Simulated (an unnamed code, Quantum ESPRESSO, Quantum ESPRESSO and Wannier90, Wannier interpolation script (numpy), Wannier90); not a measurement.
## MnPt: anomalous Hall and Nernst conductivities from Wannier functions

Aim: the intrinsic anomalous Hall and Nernst conductivities of MnPt, and how far they are converged.

Method: PBEsol, plane waves, spinors with spin–orbit coupling; Wannier interpolation, in Quantum ESPRESSO and Wannier90.

**1. Set-up**

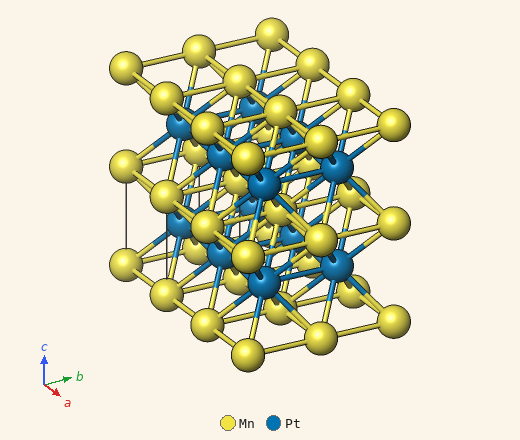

The starting structure, seen from a free direction (manganese yellow, platinum blue). 3×2×2 cells are drawn. Some periodic images of atoms are drawn too.

As a file:

```cif
data_structure
_symmetry_space_group_name_H-M 'P4/mmm'
_symmetry_Int_Tables_number 123
_cell_length_a 2.8300
_cell_length_b 2.8300
_cell_length_c 3.6600
_cell_angle_alpha 90.000
_cell_angle_beta 90.000
_cell_angle_gamma 90.000
_cell_volume 29.31
loop_
_atom_site_label
_atom_site_type_symbol
_atom_site_symmetry_multiplicity
_atom_site_Wyckoff_symbol
_atom_site_fract_x
_atom_site_fract_y
_atom_site_fract_z
_atom_site_occupancy
Mn1 Mn 1 a 0.00000 0.00000 0.00000 1
Pt1 Pt 1 d 0.50000 0.50000 0.50000 1
```

The cell is taken from the Crystallography Open Database. 

**2. Self-consistent run**

Anomalous and spin Hall currents need spin–orbit coupling here, so the states are spinors from the start. The run fixes the density and the energy scale for the windows of the Wannier step. With the coupling on, the direction of the moments lowers the symmetry and decides which components may be finite.

Starting order: parallel moments, majority spin along (0.00, 0.00, 1.00).

Input file scf.in:

```
&control
  calculation = 'scf', prefix = 'w', outdir = './tmp', pseudo_dir = './pseudo'
/
&system
  ibrav = 0, nat = 2, ntyp = 2
  ecutwfc = 82
  occupations = 'smearing', smearing = 'fd', degauss = 0.003675
  nbnd = 55
  noncolin = .true., lspinorb = .true.
  starting_magnetization(1) = 0.350, angle1(1) = 0.0000, angle2(1) = 0.0000
/
&electrons
  conv_thr = 1e-09, mixing_beta = 0.1, mixing_mode = 'plain', electron_maxstep = 100
/
CELL_PARAMETERS angstrom
 2.83000000 0.00000000 0.00000000
 0.00000000 2.83000000 0.00000000
 0.00000000 0.00000000 3.66000000
ATOMIC_SPECIES
 Mn 1.0 Mn.upf
 Pt 1.0 Pt.upf
ATOMIC_POSITIONS crystal
 Mn 0.00000000 0.00000000 0.00000000
 Pt 0.50000000 0.50000000 0.50000000
K_POINTS automatic
 9 9 8 0 0 0
```

Command:

```bash
OMP_NUM_THREADS=1 mpirun -n 2 pw.x -nk 2 -in scf.in > scf.out
```

What it wrote:

```text
[excerpt: banner, timings and solver notes left out]
Program PWSCF v.7.5 starts
     bravais-lattice index     =            0
     lattice parameter (alat)  =       5.3479  a.u.
     unit-cell volume          =     197.8111 (a.u.)^3
     number of atoms/cell      =            2
     number of atomic types    =            2
     number of electrons       =        33.00
     number of Kohn-Sham states=           55
     kinetic-energy cutoff     =      82.0000  Ry
     charge density cutoff     =     328.0000  Ry
     scf convergence threshold =      1.0E-09
     mixing beta               =       0.1000
     number of iterations used =            8  plain     mixing
     Exchange-correlation= PBESOL
                           (   1   4  10   8   0   0   0)
     Noncollinear calculation with spin-orbit
     celldm(1)=   5.347925  celldm(2)=   0.000000  celldm(3)=   0.000000
     celldm(4)=   0.000000  celldm(5)=   0.000000  celldm(6)=   0.000000
     crystal axes: (cart. coord. in units of alat)
               a(1) = (   1.000000   0.000000   0.000000 )
               a(2) = (   0.000000   1.000000   0.000000 )
               a(3) = (   0.000000   0.000000   1.293286 )
     reciprocal axes: (cart. coord. in units 2 pi/alat)
               b(1) = (  1.000000  0.000000  0.000000 )
               b(2) = (  0.000000  1.000000  0.000000 )
               b(3) = (  0.000000  0.000000  0.773224 )
     PseudoPot. # 1 for Mn read from file:
     ./pseudo/Mn.upf
     Pseudo is Norm-conserving + core correction, Zval = 15.0
     Generated using ONCVPSP code by D. R. Hamann
     PseudoPot. # 2 for Pt read from file:
     ./pseudo/Pt.upf
     Pseudo is Norm-conserving + core correction, Zval = 18.0
     Generated using ONCVPSP code by D. R. Hamann
     atomic species   valence    mass     pseudopotential
     Mn               15.00     1.00000     Mn( 1.00)
     Pt               18.00     1.00000     Pt( 1.00)
     16 Sym. Ops., with inversion, found
   Cartesian axes
     site n.     atom                  positions (alat units)
         1        Mn     tau(   1) = (   0.0000000   0.0000000   0.0000000  )
         2        Pt     tau(   2) = (   0.5000000   0.5000000   0.6466431  )
     number of k points=    75  Fermi-Dirac smearing, width (Ry)=  0.0037
                       cart. coord. in units 2pi/alat
        k(    1) = (   0.0000000   0.0000000   0.0000000), wk =   0.0015432
        k(    2) = (   0.0000000   0.0000000   0.0966530), wk =   0.0030864
[... cut ...]
    16.9608  17.2949  18.0918  18.4097  18.4477  18.6803  19.1270  19.3580
    20.1604  20.2526  21.8602  22.2150  22.4288  23.4794  23.8783  24.8040
    26.5062  27.2723  27.8202  28.4655  28.8705  29.5497  30.2610  30.5636
    31.0040  31.3492  32.0377  32.6275  40.0940  40.7108  40.9597
          k = 0.4444 0.4444 0.2900 (  2481 PWs)   bands (ev):
   -79.0388 -78.8193 -61.1668 -57.4603 -44.2986 -44.2150 -30.7263 -30.2554
   -29.8088 -29.4599 -29.2614 -29.1993 -29.1743 -26.6392 -26.1708 -25.8981
    13.6179  13.8563  14.2215  14.5732  14.7114  15.1312  15.2294  16.2387
    16.5228  16.6961  17.7945  18.0227  18.2923  18.4127  18.7613  19.2198
    19.2960  20.0485  21.6259  22.4372  23.4999  24.9221  25.0747  26.1503
    26.4257  27.0029  27.1531  27.6105  28.1436  28.7805  29.0564  29.6848
    29.9237  30.7844  31.4832  32.1106  41.4298  41.9503  42.1541
          k = 0.4444 0.4444-0.3866 (  2482 PWs)   bands (ev):
   -79.0387 -78.8193 -61.1667 -57.4602 -44.2987 -44.2152 -30.7241 -30.2563
   -29.8075 -29.4621 -29.2620 -29.1981 -29.1773 -26.6407 -26.1717 -25.8986
    13.7723  13.9527  14.3416  14.6197  14.8839  15.1545  15.5964  15.9391
    16.1702  17.6461  17.7464  17.8903  18.0159  18.1624  18.4022  18.6273
    19.2863  20.0018  21.5148  22.4401  24.2411  25.2378  25.7331  26.1669
    26.9109  26.9615  27.4301  27.6262  27.6915  28.2667  28.6694  28.7280
    29.3319  30.4811  31.2971  31.8946  42.3857  42.8608  42.9385
     the Fermi energy is    19.3739 ev
!    total energy              =    -479.13661215 Ry
     estimated scf accuracy    <          8.1E-10 Ry
     smearing contrib. (-TS)   =      -0.00083474 Ry
     internal energy E=F+TS    =    -479.13577741 Ry
     The total energy is F=E-TS. E is the sum of the following terms:
     one-electron contribution =    -146.35004338 Ry
     hartree contribution      =      92.51492231 Ry
     xc contribution           =     -83.78584348 Ry
     ewald contribution        =    -341.51481285 Ry
     total magnetization       =    -0.00     0.00     4.15 Bohr mag/cell
     absolute magnetization    =     4.23 Bohr mag/cell
     convergence has been achieved in  15 iterations
     XML data file, charge density, pseudopotentials, collected wavefunctions
     Called by init_run:
     Called by electrons:
     Called by c_bands:
     Called by *egterg:
     Called by h_psi:
                                        0.00s GPU  (    1859 calls)
     General routines
     Parallel routines
=------------------------------------------------------------------------------=
   JOB DONE.
=------------------------------------------------------------------------------=
=------------------------------------------------------------------------------=
   JOB DONE.
=------------------------------------------------------------------------------=
```

The job ended after 2.9 min (2 MPI ranks of Arm Neoverse V2, shared host).

This step gave:

| Property | Result |
| --- | --- |
| Fermi energy | 19.37 eV |
| magnetization | 0, 0, 4.15 μB |
| absolute magnetization | 4.23 μB |

Spin moment in the sphere by atom:

```tsv
atom	x (μB)	y (μB)	z (μB)	size
Mn1	0.00	0.00	3.72	3.72
Pt2	0.00	0.00	0.34	0.34
```

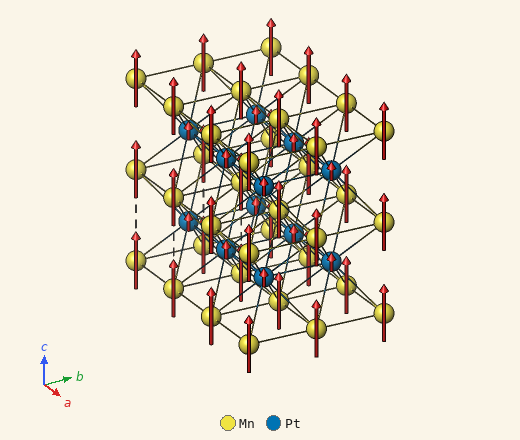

Spin moment in the sphere as arrows, the longest 3.72 μB. Each arrow also spans its atom, so small moments look longer than they are. 3×2×2 cells are drawn. Some periodic images of atoms are drawn too.

The run ends ferromagnetic, in the typed pattern.

**3. States along a path**

A path that lies mostly off the mesh serves as the test of the interpolation.

Input file bands.in:

```
&control
  calculation = 'bands', prefix = 'w', outdir = './tmp', pseudo_dir = './pseudo', verbosity = 'low'
/
&system
  ibrav = 0, nat = 2, ntyp = 2
  ecutwfc = 82
  occupations = 'smearing', smearing = 'fd', degauss = 0.003675
  nbnd = 55
  noncolin = .true., lspinorb = .true.
  starting_magnetization(1) = 0.350, angle1(1) = 0.0000, angle2(1) = 0.0000
/
&electrons
  conv_thr = 1e-09, mixing_beta = 0.1, mixing_mode = 'plain', electron_maxstep = 100, diago_full_acc = .true.
/
CELL_PARAMETERS angstrom
 2.83000000 0.00000000 0.00000000
 0.00000000 2.83000000 0.00000000
 0.00000000 0.00000000 3.66000000
ATOMIC_SPECIES
 Mn 1.0 Mn.upf
 Pt 1.0 Pt.upf
ATOMIC_POSITIONS crystal
 Mn 0.00000000 0.00000000 0.00000000
 Pt 0.50000000 0.50000000 0.50000000
K_POINTS crystal_b
6
 0.00000000 0.00000000 0.00000000 10
 0.00000000 0.50000000 0.00000000 10
 0.50000000 0.50000000 0.00000000 10
 0.00000000 0.00000000 0.00000000 10
 0.00000000 0.00000000 0.50000000 10
 0.00000000 0.50000000 0.50000000 10
```

Command:

```bash
OMP_NUM_THREADS=1 mpirun -n 2 pw.x -nk 2 -in bands.in > bands.out
```

What it wrote:

```text
[excerpt: banner, timings and solver notes left out]
[banner, memory and clock lines left out]
     bravais-lattice index     =            0
     lattice parameter (alat)  =       5.3479  a.u.
     unit-cell volume          =     197.8111 (a.u.)^3
     number of atoms/cell      =            2
     number of atomic types    =            2
     number of electrons       =        33.00
     number of Kohn-Sham states=           55
     kinetic-energy cutoff     =      82.0000  Ry
     charge density cutoff     =     328.0000  Ry
     Exchange-correlation= PBESOL
[...]
-79.0465 -78.8272 -61.1754 -57.4698 -44.2737 -44.1911 -30.6967 -30.2902
   -29.7785 -29.3556 -29.2546 -29.1335 -29.0501 -26.5939 -26.1708 -25.8381
    12.9981  13.0412  13.5964  13.6392  15.5726  15.7521  16.1685  16.4481
    16.8095  17.1064  17.1660  18.3445  18.4040  18.4680  18.7583  19.2276
    19.2492  19.2544  19.3153  20.2876  20.3166  21.9034  22.0724  22.2279
    23.6912  25.2960  26.1434  27.5369  34.5476  34.6560  34.7542  34.9167
    36.6958  37.7618  38.6589  38.8775  39.4913  39.9150  41.5748
     XML data file, pseudopotentials, collected wavefunctions
                                        0.00s GPU  (     990 calls)
                                        0.00s GPU  (     990 calls)
```

It took 61 s on 2 MPI ranks.

**4. Non-self-consistent run**

This interface needs every point of a uniform mesh, without symmetry, and many empty states for the outer window.

Input file nscf.in:

```
&control
  calculation = 'nscf', prefix = 'w', outdir = './tmp', pseudo_dir = './pseudo', verbosity = 'low'
/
&system
  ibrav = 0, nat = 2, ntyp = 2
  ecutwfc = 82
  occupations = 'smearing', smearing = 'fd', degauss = 0.003675
  nbnd = 90
  noncolin = .true., lspinorb = .true.
  starting_magnetization(1) = 0.350, angle1(1) = 0.0000, angle2(1) = 0.0000
  nosym = .true., noinv = .true.
/
&electrons
  conv_thr = 1e-09, mixing_beta = 0.1, mixing_mode = 'plain', electron_maxstep = 100, diago_full_acc = .true.
/
CELL_PARAMETERS angstrom
 2.83000000 0.00000000 0.00000000
 0.00000000 2.83000000 0.00000000
 0.00000000 0.00000000 3.66000000
ATOMIC_SPECIES
 Mn 1.0 Mn.upf
 Pt 1.0 Pt.upf
ATOMIC_POSITIONS crystal
 Mn 0.00000000 0.00000000 0.00000000
 Pt 0.50000000 0.50000000 0.50000000
K_POINTS crystal
100
 0.0000000000 0.0000000000 0.0000000000 0.01000000
 0.0000000000 0.0000000000 0.2500000000 0.01000000
 0.0000000000 0.0000000000 0.5000000000 0.01000000
 ... (the rest of the uniform mesh)
```

Command:

```bash
OMP_NUM_THREADS=1 mpirun -n 2 pw.x -nk 2 -in nscf.in > nscf.out
```

What it wrote:

```text
[excerpt: banner, timings and solver notes left out]
[banner, memory and clock lines left out]
     bravais-lattice index     =            0
     lattice parameter (alat)  =       5.3479  a.u.
     unit-cell volume          =     197.8111 (a.u.)^3
     number of atoms/cell      =            2
     number of atomic types    =            2
     number of electrons       =        33.00
     number of Kohn-Sham states=           90
     kinetic-energy cutoff     =      82.0000  Ry
     charge density cutoff     =     328.0000  Ry
[...]
new r_m :   0.3953 (alat units)  2.1138 (a.u.) for type    2
     The potential is recalculated from file :
     ./tmp/w.save/charge-density
     Starting wfcs are   40 randomized atomic wfcs +   50 random wfcs
     Band Structure Calculation
     End of band structure calculation
     Number of k-points >= 100: set verbosity='high' to print the bands.
     the Fermi energy is    19.3503 ev
     (compare with:    19.3739 eV, computed in scf)
     XML data file, pseudopotentials, collected wavefunctions
                                        0.00s GPU  (    1813 calls)
                                        0.00s GPU  (    1813 calls)
```

The job ended after 4.3 min (2 MPI ranks; 8.7 min of CPU time).

**5. Overlaps, projections and spin matrices**

Overlaps between neighbouring points give spreads and the position operator; the spin matrices serve the spin current.

Input file pw2wan.in:

```
&inputpp
  outdir = './tmp', prefix = 'w', seedname = 'w'
  write_mmn = .true., write_amn = .true., write_spn = .true., spn_formatted = .true.
/
```

Command:

```bash
OMP_NUM_THREADS=1 mpirun -n 2 pw2wannier90.x -in pw2wan.in > pw2wannier90.out
```

What it wrote:

```text
[excerpt: banner, timings and solver notes left out]
[banner, memory and clock lines left out]
     Reading nscf_save data
     ./tmp/w.save/
     IMPORTANT: XC functional enforced from input :
     Exchange-correlation= PBESOL
                           (   1   4  10   8   0   0   0)
     Any further DFT definition will be discarded
     Please, verify this is what you really want
     Reading collected, re-writing distributed wavefunctions
      Spin CASE ( non-collinear )
  Wannier mode is: standalone
  -----------------
  *** Reading nnkp
  -----------------
[...]
0.000000    0.000000    0.000000  1  1  1    1.000000
[... cut ...]
  *** Compute  A projections
  Number of local k points =      100
  AMN calculated
  ---------------
  *** Compute  M
  ---------------
  Number of local k points =      100
  MMN calculated
  ------------------
  *** Compute  Spin
  ------------------
  Number of local k points =      100
  SPIN calculated
  *** Orbital terms are not computed
  *** SHC terms are not computed
  ----------------
  *** Write bands
  ----------------
  *** Plot info is not printed
  *** Parity info is not printed
  ------------
  *** Stop pp
  ------------
     Internal routines:
     Internal routines:
```

It took 52 s on 2 MPI ranks; 1.7 min of CPU time.

[end of part 1 of 3]

[Logs and program files are shortened in this print: banners, set-up blocks, solver, clock and traceback lines can be left out without a mark of their own.]

[Logs are printed without paths, hosts, clocks, repeated set-up lines and the standing remarks that a program may print on its own settings, such as how far it seeks lower states.]

[Hosts, paths, dates, database ids (printed as entryN), source tags and the programs' standing remarks are cut or masked in the printed files.]

[Where a cell is said to come from a database of computed structures, the database is the Materials Project.]

[Lattice constants of own cells that a recipe calls measured were typed without a cited source.]
